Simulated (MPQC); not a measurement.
# Two attempts at H2 (hydrogen)

Wanted: a single-point energy of H2 (hydrogen), HF/6-311++G**.

Program for the calculation: MPQC 2.3.1.

4 further runs of the same task are left out: 2 that didn't finish, 2 set aside as unsound or not needed.

**Experimental background.**

H₂ is two protons held by a single σ bond made of one electron pair, and its light nuclei make zero-point motion and isotopic mass matter in almost every measured energy. Coulomb explosion imaging of a supersonic jet gives an equilibrium distance of 1.34 a.u., from a Morse fit to the measured potential [9]. This is unusually short against the accepted value of about 1.4 a.u. and is a poor test of a calculated bond length.

The strength of the bond has been measured very precisely in D₂. Laser spectroscopy of a supersonic beam gives an adiabatic ionization energy of 124745.39374 ± 0.00003 cm⁻¹ between rovibrational ground levels, and a thermochemical cycle then gives D₀ = 36748.36228 ± 0.00003 cm⁻¹ for the centroid of the N = 0 level [5]. The static well depth of D₂ is greater than D₀ by the zero-point energy, roughly 0.19 eV. The static adiabatic ionization energy lies above the measured one by roughly 0.09 eV, because the ion is more weakly bound and has less zero-point energy.

Rotation of H₂ appears in the Raman spectrum of para-enriched gas at about 3 bar and room temperature, with lines at 355 (J = 0→2), 586 (1→3), 812 (2→4) and 1032 cm⁻¹ (3→5) [6]. High in the ground-state well, the v = 11 levels of H₂ with J = 1, 3, 4 and 5 lie at 32937.7554 ± 0.0016, 33186.4791 ± 0.0016, 33380.1025 ± 0.0033 and 33615.5371 ± 0.0018 cm⁻¹ above v = 0, J = 0; they were extracted from two-photon EF–X transitions using known EF level energies [7]. They test the anharmonic part of the potential, not a harmonic frequency.

Electronic excitation weakens the bond. In VUV absorption of D₂, the B state has its v = 0 and v = 1 levels (J = 0) at 90633.47 and 91575.79 cm⁻¹ above the ground level, each ± 0.03 cm⁻¹ [4], a much smaller vibrational spacing than in the ground state. The C ¹Πᵤ⁻ level with v = 0, J = 1 lies at 99424.672 ± 0.006 cm⁻¹, an earlier laser value quoted in [4]. The Q(1) line of the D–X (0,0) band of D₂ is at 113162.66 ± 0.06 cm⁻¹ [8].

Electron energy loss shows broader envelopes. Fits averaged over beam energies of 14–25 keV put the main excitation peak at 12.67 ± 0.02 eV in H₂ and 12.80 ± 0.04 eV in D₂, for gas at about 30 K [2]. A fit with three excitation peaks at 18.6 keV, on gas with 96 % D₂, gives 11.793 ± 0.020, 12.730 ± 0.005 and 14.875 ± 0.011 eV [3]. The two D₂ values near 12.8 eV are not the same quantity: the first is the only excitation peak in its fit, the second is one of three.

The closed shell interacts only weakly with rare gases. At room temperature, the second virial coefficient of the deuteron shielding of dilute D₂, after subtraction of an estimated bulk susceptibility term, is −0.55 ± 0.20 in He, 0.27 ± 0.09 in Ne and −3.78 ± 0.62 ppm mL/mol in Ar [1]. The Ne value is a small difference of two large terms and is opposite in sign to the calculated −0.38 ppm mL/mol, so its sign is not secure.

Sources

[1] "Weak intermolecular interactions in gas-phase NMR" (2011, arXiv:1107.5261)
[2] "Electron scattering on hydrogen and deuterium molecules at 14-25 keV by the "Troitsk nu-mass" experiment" (2016, arXiv:1603.04243)
[3] "Precision measurement of the electron energy-loss function in tritium and deuterium gas for the KATRIN experiment" (2021, arXiv:2105.06930)
[4] "VUV Fourier-transform absorption study of the Lyman and Werner bands in D2" (2012, arXiv:1204.3024)
[5] "Improved Ionization and Dissociation Energies of the Deuterium Molecule" (2022, arXiv:2202.00532)
[6] "Reconversion of Parahydrogen Gas in Surfactant-Coated Glass NMR Tubes" (2023, doi:10.3390/molecules28052329)
[7] "Precision measurements and test of molecular theory in highly excited vibrational states of H2 (v = 11)" (2016, doi:10.1007/s00340-016-6570-1)
[8] "VUV Spectroscopic Study of the D^1\Pi State of Molecular Deuterium" (2013, arXiv:1301.0415)
[9] "Determination of the He-He, Ne-Ne, Ar-Ar, and H$_{2}$ interaction potential by wave function imaging" (2018, arXiv:1802.02787)

The runs below aren't set against these values.

### Step 1. The molecule

H2 has 2 atoms, charge 0, and is taken as a singlet. SMILES: `[H][H]`. Geometry: relaxed at PBE0-D4/def2-TZVP.

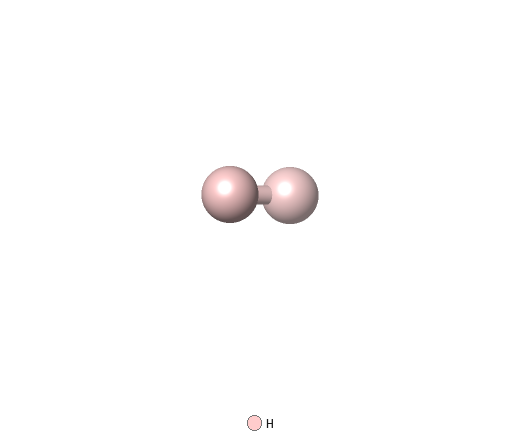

Viewed from a chosen angle; hydrogen pink.

### Step 2. The input as first written

The input, input.in:

```
% H2
optimize: no
basis: 6-311++G**
symmetry: c1
checkpoint: no
memory: 1000000000
multiplicity: 2
molecule: (angstrom)
  H        0.319300      -0.099200       0.165500
  H       -0.319300       0.099200      -0.165500
method: RHF
```

The run is started by

```console
$ mpqc -o input.out input.in
```

What it wrote:

```text
mpqc: error: given multiplicity is not possible
```

Run time: 0.08 s. Hardware: 1 thread of Arm Neoverse V2, shared host.

### Step 3. Reading the log

The input was rejected.

The log says `mpqc: error: given multiplicity is not possible`. What is wrong: the spin state typed doesn't suit the molecule. To mend it: multiplicity 1 in place of 2.

### Step 4. The mended input

The input, mol.in:

```
% H2 HF
memory: 1000000000
molecule: (angstrom)
  H      0.319300    -0.099200     0.165500
  H     -0.319300     0.099200    -0.165500
multiplicity: 1
checkpoint: no
charge: 0
symmetry: c1
optimize: no
basis: 6-311++G**
method: HF
```

The run is started by

```console
$ mpqc -o mol.out mol.in
```

What it wrote, shortened:

```text
MPQC: Massively Parallel Quantum Chemistry
[...]
      CLSCF::init: total charge = 0
[...]
      nbasis = 2
[...]
      iter     1 energy =   -1.1164055718 delta = 6.03918e-01
[...]
  LUMO is     2   A =   0.071201
  total scf energy =   -1.1324261949
Value of the MolecularEnergy:   -1.1324261949
[...]
      symmetry = c1
[...]
```

It took 0.1 s on 1 thread of Arm Neoverse V2, shared host.

### Step 5. Results

At HF/6-311++G**:

| quantity | value |
| --- | --- |
| total energy | -1.13243 Eh |
| HOMO energy | -16.13 eV |
| LUMO energy | 1.94 eV |
| HOMO–LUMO gap | 18.07 eV |
